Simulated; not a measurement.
## C$_{2}$H$_{11}$NSi: single-point calculation

System: C$_{2}$H$_{11}$NSi.
Method: RKS PBE0-D4/def2-TZVPP.

The geometry is a transition state. The reaction was set up to form Si1–H9 and N2–H8 and to break Si1–N2 and H8–H9 (atoms counted from 1 in the order of the input); sticks are drawn by distance alone. The geometry comes from this level: PBE0-D4/def2-TZVP.

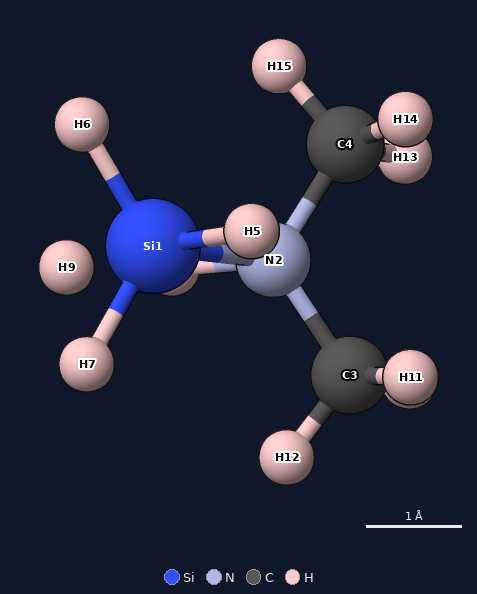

The structure (ball-and-stick view, seen at a tilt; atoms are numbered from 1 in the order of the input).

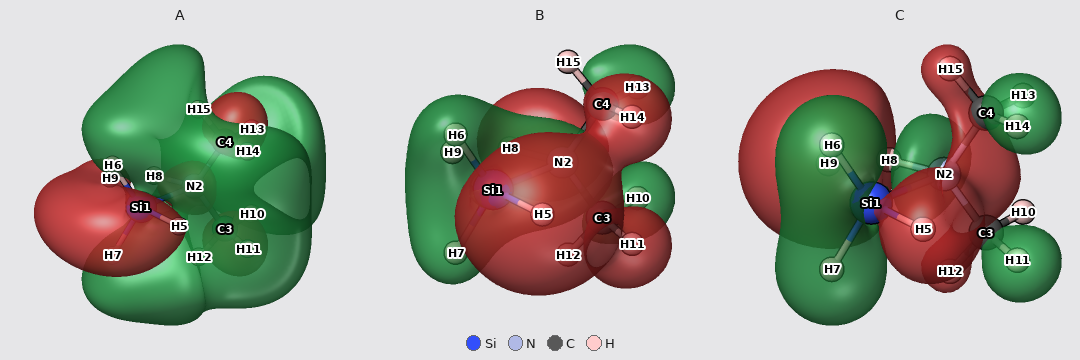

Three frontier orbitals at ±0.05 Å⁻³ᐟ² (green and red are the two phases). B is the HOMO−1 (−8.22 eV). It lies mainly on H5 (30 %), Si1 (25 %) and N2 (25 %). C is the HOMO (−6.13 eV). Its weight (Hirshfeld) is mainly on H9 (35 %), Si1 (15 %), N2 (15 %) and H8 (10 %). A is the LUMO (0.64 eV). It is spread over the whole complex. The HOMO–LUMO gap is 6.77 eV between the orbital energies.

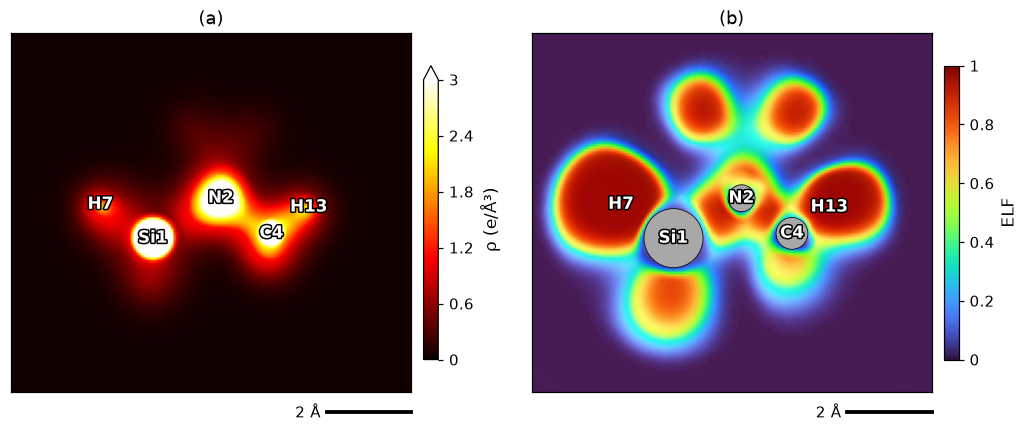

(a) electron density; (b) electron localisation function on the plane of atoms Si1, N2 and C4. Grey discs, where drawn, cover atomic cores. The section cuts through Si, N, C and H sites. Si–H (1.48 Å): ρ at the midpoint is about 0.81 e/Å³; the ELF climbs to about 1 towards the hydrogen.

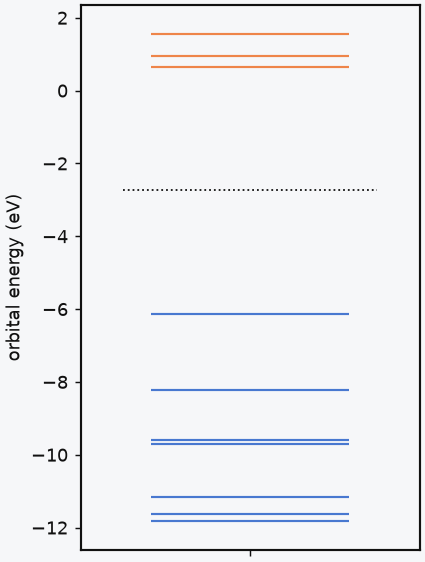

Orbital energies near the frontier; the dotted line parts filled from empty levels, and levels within 0.02 eV of each other stand side by side. Highest filled −6.13 eV, lowest empty 0.64 eV, 6.77 eV apart.

These pictures come from the run below.

**The input**
```yaml
crystal:
  periodic: [false, false, false]
  atoms:
    - {symbol: Si, position_ang: [0.777778, 1.193857, 0.654515]}
    - {symbol: N, position_ang: [-0.019779, -0.348584, -0.033647]}
    - {symbol: C, position_ang: [0.125957, -0.520225, -1.471660]}
    - {symbol: C, position_ang: [-1.355800, -0.621808, 0.475296]}
    - {symbol: H, position_ang: [-0.192664, 2.134651, -0.036541]}
    - {symbol: H, position_ang: [0.538591, 1.485545, 2.088100]}
    - {symbol: H, position_ang: [2.079639, 1.589276, 0.066002]}
    - {symbol: H, position_ang: [0.897740, -0.760364, 0.644124]}
    - {symbol: H, position_ang: [1.732093, -0.355138, 1.302413]}
    - {symbol: H, position_ang: [-0.259480, -1.496911, -1.775317]}
    - {symbol: H, position_ang: [-0.411079, 0.258104, -2.022365]}
    - {symbol: H, position_ang: [1.184763, -0.467399, -1.733701]}
    - {symbol: H, position_ang: [-1.702157, -1.595691, 0.120364]}
    - {symbol: H, position_ang: [-2.068427, 0.144398, 0.155500]}
    - {symbol: H, position_ang: [-1.327174, -0.639611, 1.566717]}
basis:
  gaussian: {orbitals: def2-TZVPP}
hamiltonian: {xc: pbe0, dispersion: d4}
output: {orbitals: {seedname: orbitals}}
```

Run as:
```bash
dft run in.yaml --threads 8 --pin off --events-out ev --progress --plain --max-ram 19148MiB
```

**What the program printed**
```
Functional definition: PBE0
  name "PBE0"
  cite "Adamo & Barone, J. Chem. Phys. 110, 6158 (1999) doi:10.1063/1.478522"
  cite "Perdew, Burke & Ernzerhof, Phys. Rev. Lett. 77, 3865 (1996) doi:10.1103/PhysRevLett.77.3865"
  parent pbe
  parameter a = 0.25
  parameter kappa = 0.804
  parameter beta = 0.06672455060314922
  exchange = (1 - a)*pbe_x(kappa = kappa, mu = beta*pi^2/3) + a*exact_x
  correlation = pbe_c(beta = beta)
1455 factors; their error is unknown
mean field evaluation 1: about -11605.7357 eV, gradient 5.5e1 eV
mean field evaluation 2: about -11599.7530 eV, gradient 7.4e1 eV
mean field evaluation 4: about -11612.3765 eV, gradient 3.6e0 eV
mean field evaluation 8: about -11612.3999 eV, gradient 2.4e-2 eV
mean field evaluation 16: about -11612.4051 eV, gradient 3.5e-5 eV
mean field -11612.40508804 eV, -426.7480158147 hartree, gradient 3.5e-5 eV, S^2 0.000000; 0 other end points of the search recorded, 0 dependent functions left out
reference -11612.40512282 eV, -426.7480170926 hartree; 22, 22 occupied and 267, 267 virtual orbitals, 1455 factors
Total energy: -11612.67453788 eV, -426.7579179136 hartree
```

**Key numbers**

```csv
quantity,value
outcome,converged
total energy,−11612.6745 eV
mean-field energy,−11612.4051 eV
dispersion energy,−0.2694 eV
SCF solution under orbital rotations,stable
HOMO,−6.13 eV
LUMO,0.64 eV
hardware,"8 threads of Arm Neoverse V1, 23 GiB of memory available, shared host"
wall time,2 s (CPU time 14 s)
peak memory,0.73 GiB
```
